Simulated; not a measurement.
**SnNO: geometry relaxation (part 1 of 2)**

- system: SnNO (slab, 6 atoms in the cell)
- method: DFT PBE+D3(BJ), scalar-relativistic, plane waves, PAW, PAW set soft_1, no spin polarisation

The structure derives from an entry of the Crystallography Open Database. The input holds or restrains some coordinates. Forces given for the steps count only the free coordinates.

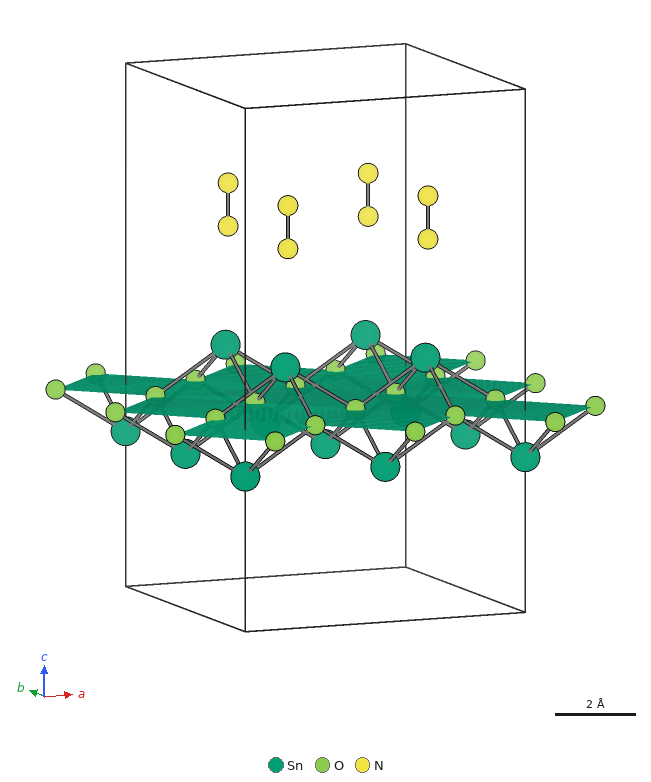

*The structure as given in the input (polyhedral view of the 2 × 2 repeat of the cell, with the vacuum cut short, seen slightly off an axis; polyhedra are completed across the faces of the cell). An atom can appear more than once, as a periodic image.*

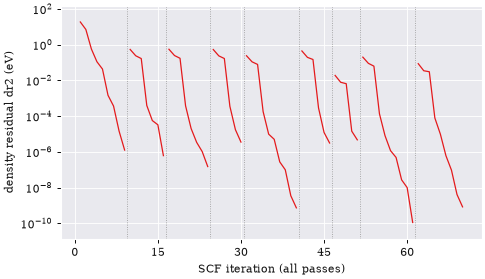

*Convergence of the self-consistent field: density residual dr2 against the SCF iteration. The dotted lines part the SCF passes of the relaxation: geometry steps, rejected trials and re-solves on a re-selected basis.*

The 9 passes take 5 to 10 iterations each, 70 in all.

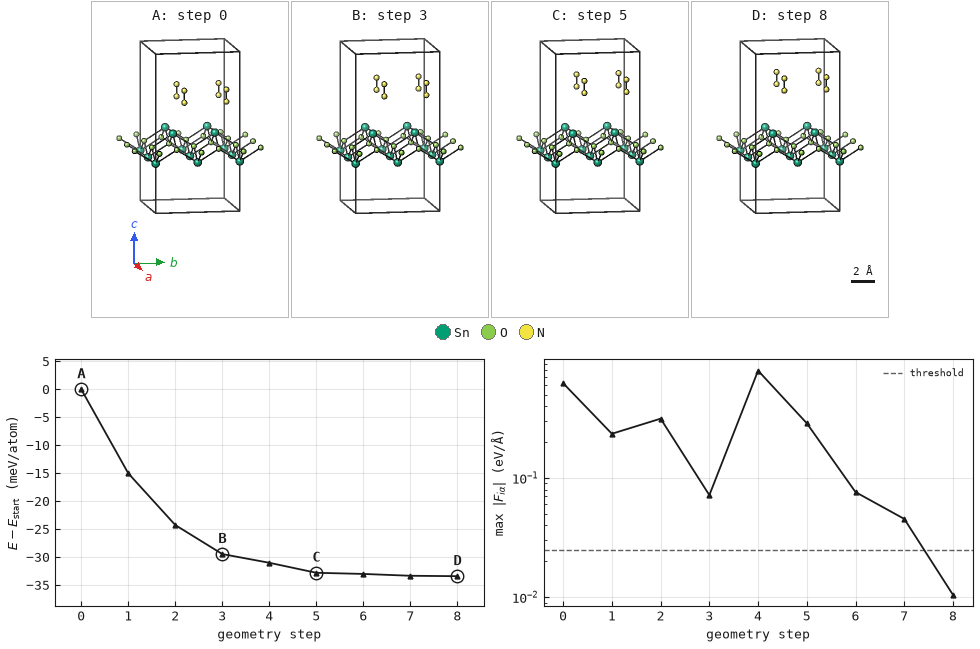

*Frames of the restrained relaxation (ball-and-stick view of the 2 × 2 repeat of the cell, with the vacuum cut short, with bonded neighbours outside it, seen slightly off an axis) above the curves, on which the letters mark them (the first geometry is step 0 here and step 1 in the log).*

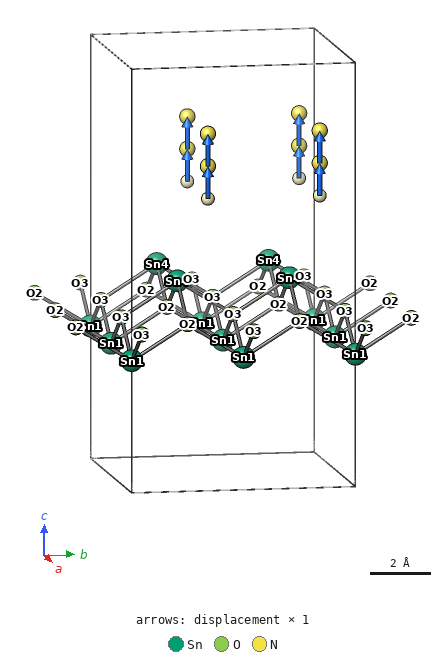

*Start (faint) and end (solid) with the displacements as blue arrows, at true length (ball-and-stick view of the 2 × 2 repeat of the cell, with the vacuum cut short, with bonded neighbours outside it, seen slightly off an axis).*

After 8 geometry steps the energy has fallen by 33.4 meV per atom. Largest force component: 0.63 eV/Å at the start, 0.01 eV/Å at the end. The largest moves, 1.11 Å, are those of N5 and N6. Sn and O stay in place. The lattice vectors keep their values. (Atoms are counted from 1 in the order of the input.)

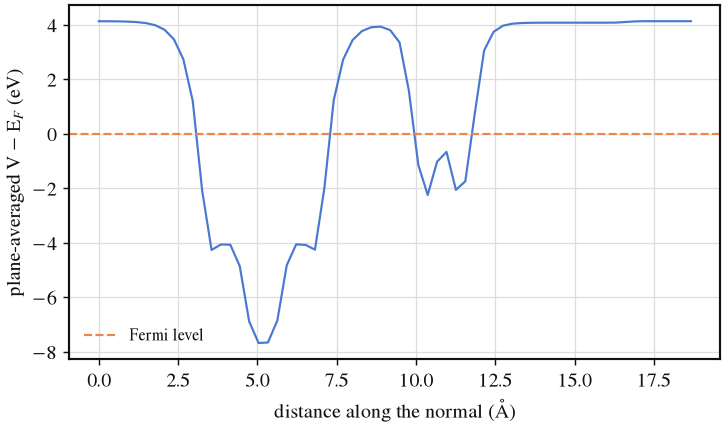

*Plane average of the electrostatic potential energy of an electron across the cell, from the Fermi level.*

The vacuum level lies 4.07 eV above the Fermi level on the upper side and 4.13 eV on the lower.

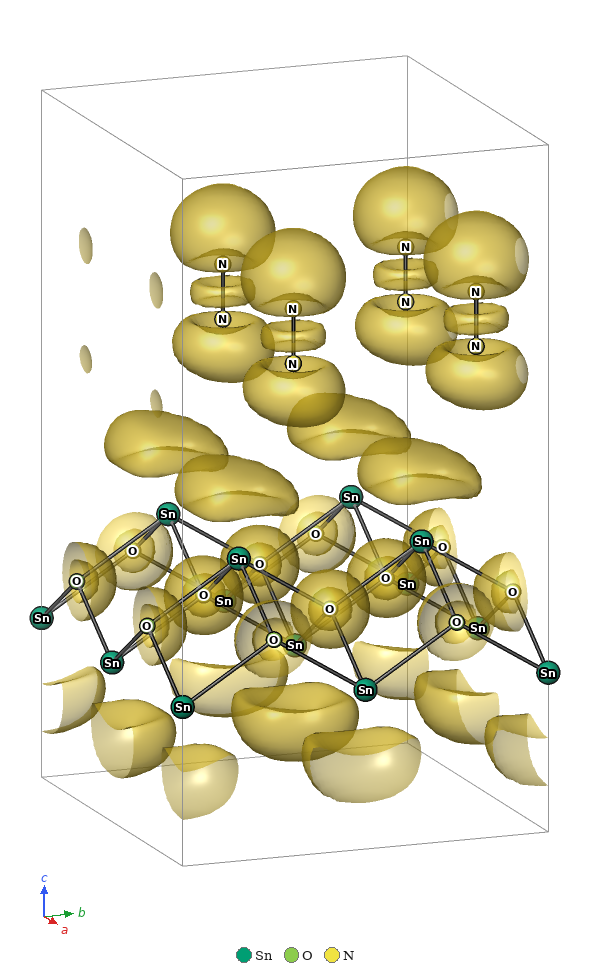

*Isosurface of the ELF at 0.75 (yellow), seen slightly off an axis. Only the valence region is drawn (cores and ρ < 0.01 e/Å³ removed). Sticks mark near contacts.*

Values along the shortest contacts: N–N (1.10 Å): the ELF peaks at about 0.85 between the atoms (inside overlapping PAW spheres, so only a guide) (a double or triple bond). Sn–O (2.25 Å): the ELF is about 0.20 at the midpoint. In a PAW calculation such maps are meaningful between the atoms, not at the nuclei.

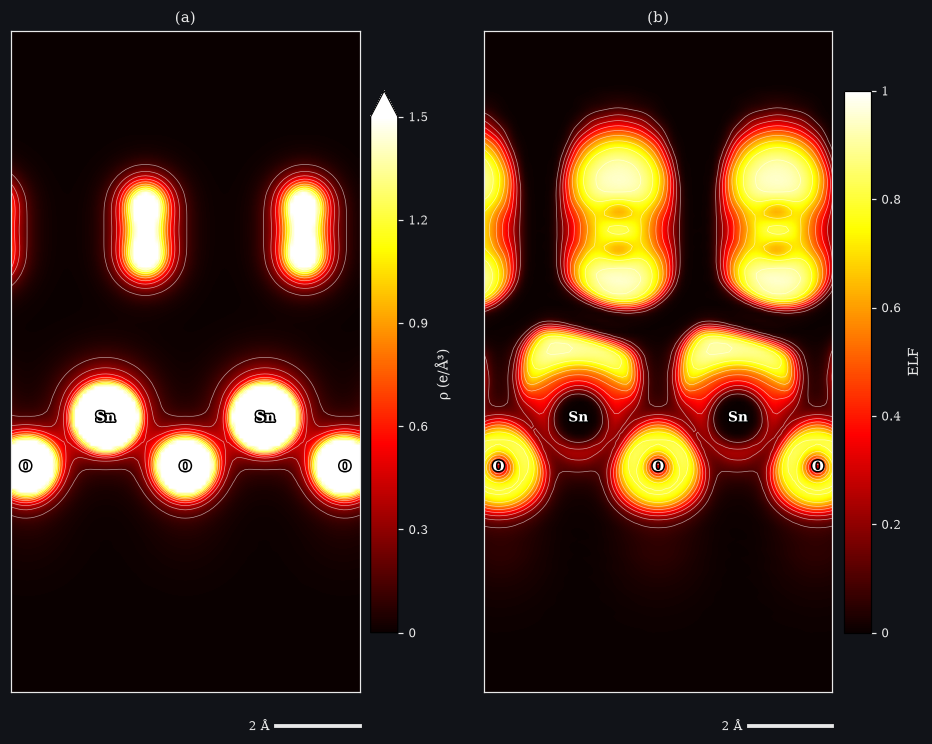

*(a) valence pseudo-density; (b) ELF on the (100) plane of the calculation cell, a cut from vacuum to vacuum.*

Atoms in the plane: O and Sn. Sn–O (2.25 Å): ρ at the midpoint is about 0.44 e/Å³; the ELF is about 0.20 at the midpoint. The density dies away to nearly zero in the vacuum.

The input and output of the run follow.

### Input
```yaml
crystal:
  lattice:
    - [3.82015263, 0.0002954461, 0.0]
    - [-0.0003145178, 3.8201526285, 0.0]
    - [0.0, 0.0, 18.9630377374]
  atoms:
    - { symbol: Sn, position: [0.9999452828, 0.9999452828, 0.2109366682] }
    - { symbol: O, position: [0.9999460977, 0.4999460977, 0.2732430816] }
    - { symbol: O, position: [0.4999460977, 0.9999460977, 0.2732430816] }
    - { symbol: Sn, position: [0.4999452828, 0.4999452828, 0.3355494951] }
    - { symbol: "N", position: [0.6249452828, 0.7499452828, 0.4853145295] }
    - { symbol: "N", position: [0.6249452828, 0.7499452828, 0.5433221133] }
basis:
  ecutwfc: 420
kpoints:
  mp_grid: { grid: [7, 7, 1] }
hamiltonian:
  xc: pbe
  pseudopotentials: { kind: paw, paw: { folder: soft_1 } }
  dispersion: d3bj
scf:
  occupations: { method: gaussian, width: 0.05 }
output:
  forces: true
  eigenvalues: true
  write_density: true
  write_potential: true
  elf: true
  volumetric_format: npy
relax:
  adjacent_minimum: "off"
  f_tol: 0.025
  max_steps: 16
  constraints: [{ sites: [0, 1, 2, 3] }, { sites: [4, 5], fix: xy }]
efield:
  axis: 3
  dipole_correction: true
  ramp_width: 0.04
```

Launch command:
```bash
dft run input.yaml --threads 1 --pin off --max-ram 3072MiB --backend cpu --events-out ev --progress --plain --runs-dir out
```

### Log
```
Engine: dft, x86_64-unknown-linux-gnu
Pseudopotentials: kind: paw
Pseudopotential: Sn, paw, valence charge 14, recommended cutoff 420 eV (normal), [file]
Pseudopotential: O, paw, valence charge 6, recommended cutoff 420 eV (normal), [file]
Pseudopotential: N, paw, valence charge 5, recommended cutoff 420 eV (normal), [file]
Functional definition: PBE
  parameter kappa = 0.804
  parameter beta = 0.06672455060314922
  exchange = pbe_x(kappa = kappa, mu = beta*pi^2/3)
  correlation = pbe_c(beta = beta)
Crystal: 6 atoms, lattice volume = 276.738 Å³
Basis set: ecut = 420 eV, 5407 PW (Γ), exchange–correlation on 54×54×256 points (8 copies of the dense FFT grid, shifted against one another)
Bands: 31, of which v1, the nominal top of the filled ones, is band 25 counted from 1 (24 counted from 0)
Symmetry: 1 space group operations
Space group: P1 (ITA 1), of the structure as read, at distance tolerance 6.5e-5 Å
k-points: 25 of 49 (time reversal used)
Non-local potential: Sn, projectors of the file, l = 0: 2, l = 1: 2, l = 2: 2, l = 3: 1
Non-local potential: O, projectors of the file, l = 0: 2, l = 1: 2, l = 2: 1
Non-local potential: N, projectors of the file, l = 0: 2, l = 1: 2, l = 2: 1
PAW form: soft (Blöchl's): semilocal exchange-correlation on the pseudo side does not see the compensation charge
PAW one-centre angular grid: Sn, 590 points (default); XC on 64 Gauss nodes
PAW one-centre angular grid: O, 110 points (default); XC on 64 Gauss nodes
PAW one-centre angular grid: N, 110 points (default); XC on 64 Gauss nodes
Initial density: superposition of atomic densities (neutral atoms: chi_scale 0, normalization atom)
Initial wavefunctions: pseudopotential atomic-orbital guess
Functional: x = pbe(κ = 0.804, μ = 0.2195149727645171), c = pbe(β = 0.06672455060314922)
SCF iter   1: F=—  HF=-13956.845645 eV  |F-HF|=—  |Δ(HF+E_count)|=         —  Δρ=8.05e-2  dr2=1.89e1  ethr=3.10e-3  p=0.000 e·Å  D=2.24e-6 V/Å  ΔV_dip=-0.00 eV  dr2_dipole=2.81e-3  V_vac-E_F(+/−)=5.93/5.93 eV  ⟨swp⟩=7.2  Hψ=3758  notcnv=0
efield: sawtooth ramp at fractional position 0.8571 (placed from the atoms, in the widest stretch of the axis that holds none; the zero of the levels goes with the place), width 0.0400; the density the first Hamiltonian is built on has a dipole p = 0.000 e·Å; the dipole correction subtracts the counter field D = 2.24e-6 V/Å, which shifts the + side's vacuum level by -0.00 eV against the − side's; the planar-averaged density in the ramp window peaks in size at 7.9e-6 e/Å³
preconditioner: auto → Resta (q_TF=auto, 2.051 Å⁻¹)  ε∞=1.9  [insulator: Δε(μ)=3.094 eV  Ē_g=16.615 eV  σ=0.050 eV  W_gap=1.00  n_scr=40 (ndim 8)  ℏωp=15.5 eV  f_vac=0.540  D(μ)=0.00/eV (n_scr^D=0)  ε∞_Penn≈1.9  vacuum switching on, ρ_ref=2.0e-2 e/Å³]
SCF iter   2: F=—  HF=-13953.292989 eV  |F-HF|=—  |Δ(HF+E_count)|=    3.55e0  Δρ=5.74e-2  dr2=7.19e0  ethr=3.10e-3  p=0.025 e·Å  D=1.62e-2 V/Å  ΔV_dip=-0.31 eV  dr2_dipole=1.62e-2  V_vac-E_F(+/−)=3.49/3.80 eV  ⟨swp⟩=4.0  Hψ=2003  notcnv=0  defer=44
SCF iter   3: F=—  HF=-13952.026556 eV  |F-HF|=—  |Δ(HF+E_count)|=    1.27e0  Δρ=1.62e-2  dr2=5.78e-1  ethr=3.10e-3  p=-0.015 e·Å  D=-9.67e-3 V/Å  ΔV_dip=0.18 eV  dr2_dipole=8.83e-3  V_vac-E_F(+/−)=4.55/4.37 eV  ⟨swp⟩=3.0  Hψ=1506  notcnv=0  defer=46
SCF iter   4: F=—  HF=-13951.921752 eV  |F-HF|=—  |Δ(HF+E_count)|=   1.05e-1  Δρ=6.53e-3  dr2=1.12e-1  ethr=1.16e-3  p=0.070 e·Å  D=4.58e-2 V/Å  ΔV_dip=-0.87 eV  dr2_dipole=2.02e-2  V_vac-E_F(+/−)=3.70/4.57 eV  ⟨swp⟩=2.3  Hψ=1714  notcnv=0  defer=46
SCF iter   5: F=—  HF=-13951.911595 eV  |F-HF|=—  |Δ(HF+E_count)|=   1.02e-2  Δρ=3.84e-3  dr2=4.37e-2  ethr=2.24e-4  p=0.009 e·Å  D=6.00e-3 V/Å  ΔV_dip=-0.11 eV  dr2_dipole=2.81e-3  V_vac-E_F(+/−)=4.07/4.18 eV  ⟨swp⟩=2.4  Hψ=1720  notcnv=0  defer=46
SCF iter   6: F=—  HF=-13951.904631 eV  |F-HF|=—  |Δ(HF+E_count)|=   6.96e-3  Δρ=6.77e-4  dr2=1.48e-3  ethr=8.75e-5  p=0.022 e·Å  D=1.46e-2 V/Å  ΔV_dip=-0.28 eV  dr2_dipole=4.52e-5  V_vac-E_F(+/−)=3.98/4.26 eV  ⟨swp⟩=2.0  Hψ=1447  notcnv=0  defer=46
SCF iter   7: F=—  HF=-13951.904714 eV  |F-HF|=—  |Δ(HF+E_count)|=   8.31e-5  Δρ=3.50e-4  dr2=3.70e-4  ethr=2.96e-6  p=0.026 e·Å  D=1.67e-2 V/Å  ΔV_dip=-0.32 eV  dr2_dipole=1.80e-5  V_vac-E_F(+/−)=3.99/4.31 eV  ⟨swp⟩=2.0  Hψ=910  notcnv=0  defer=46
SCF iter   8: F=—  HF=-13951.904847 eV  |F-HF|=—  |Δ(HF+E_count)|=   1.33e-4  Δρ=7.32e-5  dr2=1.46e-5  ethr=7.41e-7  p=0.023 e·Å  D=1.53e-2 V/Å  ΔV_dip=-0.29 eV  dr2_dipole=1.64e-7  V_vac-E_F(+/−)=4.01/4.30 eV  ⟨swp⟩=2.0  Hψ=1009  notcnv=0  defer=46
SCF iter   9: F=-13951.904863 eV  HF=-13951.904863 eV  |F-HF|=1.65e-7  |Δ(HF+E_count)|=   1.60e-5  Δρ=2.35e-5  dr2=1.27e-6  ethr=2.92e-8  p=0.024 e·Å  D=1.55e-2 V/Å  ΔV_dip=-0.29 eV  dr2_dipole=2.00e-10  V_vac-E_F(+/−)=4.00/4.30 eV  ⟨swp⟩=20.8  Hψ=8841  notcnv=0
SCF 1 converged in 9 iterations: F = -13951.904863 eV  dr2 = 1.27e-6
  Residual-converged pass: ⟨swp⟩=1.0  Hψ=876  notcnv=0  max |occ|·‖R‖ = 6.8e-9 eV (tolerance 1.0e-8 eV)  dr2=1.27e-6  dr2_onsite=1.14e-7  max |Δocc| = 9.9e-186
  greatest PAW one-centre occupation: 0.993 electrons in one spin orbital (limit 2), on the Sn atom at site 0 (counted from 0), in its partial waves of l = 2
relax step   1: F+E_penalty+E_count = -13951.90486275 eV  Δ(F+E_penalty+E_count) = +0.000e0 eV  max|allowed force component| = 6.252e-1 eV/Å  Δτ_max = 0.0000 Å  (9 SCF iters, dr2 threshold 1.56e-5 eV, accepted)
Initial density: handed on by an earlier stage of this run
Initial wavefunctions: those handed on with the density
iter 1 solved again at ethr=1.07e-3 eV; its pass at ethr=3.10e-3 eV (dr2=5.35e-1 eV) is discarded
SCF iter   1: F=—  HF=-13952.023570 eV  |F-HF|=—  |Δ(HF+E_count)|=         —  Δρ=2.96e-2  dr2=5.46e-1  ethr=1.07e-3  p=0.024 e·Å  D=1.55e-2 V/Å  ΔV_dip=-0.29 eV  dr2_dipole=3.70e-3  V_vac-E_F(+/−)=3.97/4.26 eV  ⟨swp⟩=1.0  Hψ=3372  notcnv=0  defer=7
efield: sawtooth ramp at fractional position 0.8571 (handed on by an earlier solve), width 0.0400; the density the first Hamiltonian is built on has a dipole p = 0.024 e·Å; the dipole correction subtracts the counter field D = 1.55e-2 V/Å, which shifts the + side's vacuum level by -0.29 eV against the − side's; the planar-averaged density in the ramp window peaks in size at 7.2e-6 e/Å³
preconditioner: auto → Resta (q_TF=auto, 2.051 Å⁻¹)  ε∞=1.9  [insulator: Δε(μ)=2.181 eV  Ē_g=16.479 eV  σ=0.050 eV  W_gap=1.00  n_scr=40 (ndim 8)  ℏωp=15.8 eV  f_vac=0.571  D(μ)=0.00/eV (n_scr^D=0)  ε∞_Penn≈1.9  vacuum switching on, ρ_ref=2.0e-2 e/Å³]
SCF iter   2: F=—  HF=-13952.022515 eV  |F-HF|=—  |Δ(HF+E_count)|=   1.06e-3  Δρ=1.50e-2  dr2=2.43e-1  ethr=1.07e-3  p=-0.013 e·Å  D=-8.35e-3 V/Å  ΔV_dip=0.16 eV  dr2_dipole=7.85e-3  V_vac-E_F(+/−)=4.35/4.19 eV  ⟨swp⟩=2.0  Hψ=1457  notcnv=0  defer=7
SCF iter   3: F=—  HF=-13952.020791 eV  |F-HF|=—  |Δ(HF+E_count)|=   1.72e-3  Δρ=9.74e-3  dr2=1.69e-1  ethr=4.85e-4  p=0.040 e·Å  D=2.61e-2 V/Å  ΔV_dip=-0.50 eV  dr2_dipole=6.23e-3  V_vac-E_F(+/−)=3.85/4.34 eV  ⟨swp⟩=3.0  Hψ=1752  notcnv=0  defer=40
SCF iter   4: F=—  HF=-13951.995114 eV  |F-HF|=—  |Δ(HF+E_count)|=   2.57e-2  Δρ=6.53e-4  dr2=3.98e-4  ethr=3.39e-4  p=0.019 e·Å  D=1.26e-2 V/Å  ΔV_dip=-0.24 eV  dr2_dipole=4.95e-6  V_vac-E_F(+/−)=4.04/4.28 eV  ⟨swp⟩=2.0  Hψ=1452  notcnv=0  defer=42
SCF iter   5: F=—  HF=-13951.994975 eV  |F-HF|=—  |Δ(HF+E_count)|=   1.39e-4  Δρ=1.73e-4  dr2=5.71e-5  ethr=7.97e-7  p=0.021 e·Å  D=1.36e-2 V/Å  ΔV_dip=-0.26 eV  dr2_dipole=2.91e-6  V_vac-E_F(+/−)=4.03/4.28 eV  ⟨swp⟩=2.0  Hψ=1407  notcnv=0  defer=44
SCF iter   6: F=—  HF=-13951.994980 eV  |F-HF|=—  |Δ(HF+E_count)|=   5.20e-6  Δρ=1.06e-4  dr2=3.31e-5  ethr=4.89e-8  p=0.020 e·Å  D=1.31e-2 V/Å  ΔV_dip=-0.25 eV  dr2_dipole=1.63e-6  V_vac-E_F(+/−)=4.03/4.28 eV  ⟨swp⟩=18.9  Hψ=8820  notcnv=0
SCF iter   7: F=-13951.994974 eV  HF=-13951.994974 eV  |F-HF|=7.25e-8  |Δ(HF+E_count)|=   6.18e-6  Δρ=1.93e-5  dr2=6.20e-7  ethr=4.89e-8  p=0.020 e·Å  D=1.34e-2 V/Å  ΔV_dip=-0.25 eV  dr2_dipole=1.98e-8  V_vac-E_F(+/−)=4.03/4.28 eV  ⟨swp⟩=14.9  Hψ=8023  notcnv=0
SCF 2 converged in 7 iterations: F = -13951.994974 eV  dr2 = 6.20e-7
[... from here on the iterations of each SCF are left out, up to the last one ...]
relax step   2: F+E_penalty+E_count = -13951.99497389 eV  Δ(F+E_penalty+E_count) = -9.011e-2 eV  max|allowed force component| = 2.354e-1 eV/Å  Δτ_max = 0.1956 Å  (7 SCF iters, dr2 threshold 2.44e-5 eV, accepted)
efield: sawtooth ramp at fractional position 0.8571 (handed on by an earlier solve), width 0.0400; the density the first Hamiltonian is built on has a dipole p = 0.020 e·Å; the dipole correction subtracts the counter field D = 1.34e-2 V/Å, which shifts the + side's vacuum level by -0.25 eV against the − side's; the planar-averaged density in the ramp window peaks in size at 5.6e-6 e/Å³
preconditioner: auto → Resta (q_TF=auto, 2.051 Å⁻¹)  ε∞=1.9  [insulator: Δε(μ)=2.290 eV  Ē_g=16.478 eV  σ=0.050 eV  W_gap=1.00  n_scr=40 (ndim 8)  ℏωp=15.8 eV  f_vac=0.568  D(μ)=0.00/eV (n_scr^D=0)  ε∞_Penn≈1.9  vacuum switching on, ρ_ref=2.0e-2 e/Å³]
SCF 3 converged in 8 iterations: F = -13952.050452 eV  dr2 = 1.52e-7
relax step   3: F+E_penalty+E_count = -13952.05045166 eV  Δ(F+E_penalty+E_count) = -5.548e-2 eV  max|allowed force component| = 3.152e-1 eV/Å  Δτ_max = 0.1982 Å  (8 SCF iters, dr2 threshold 3.46e-6 eV, accepted)
efield: sawtooth ramp at fractional position 0.8571 (handed on by an earlier solve), width 0.0400; the density the first Hamiltonian is built on has a dipole p = 0.016 e·Å; the dipole correction subtracts the counter field D = 1.08e-2 V/Å, which shifts the + side's vacuum level by -0.20 eV against the − side's; the planar-averaged density in the ramp window peaks in size at 5.5e-6 e/Å³
preconditioner: auto → Resta (q_TF=auto, 2.051 Å⁻¹)  ε∞=1.9  [insulator: Δε(μ)=2.397 eV  Ē_g=16.489 eV  σ=0.050 eV  W_gap=1.00  n_scr=40 (ndim 8)  ℏωp=15.8 eV  f_vac=0.566  D(μ)=0.00/eV (n_scr^D=0)  ε∞_Penn≈1.9  vacuum switching on, ρ_ref=2.0e-2 e/Å³]
SCF 4 converged in 6 iterations: F = -13952.081580 eV  dr2 = 3.56e-6
```

Run time: the PBE+D3(BJ) relaxation behind this (6 atoms in its input) needed 3.4 min on one thread of Intel Xeon Platinum 8259CL (Skylake/Cascade Lake), with a peak memory of 0.59 GiB. The host was shared, so the time is rough. The program was a development build.
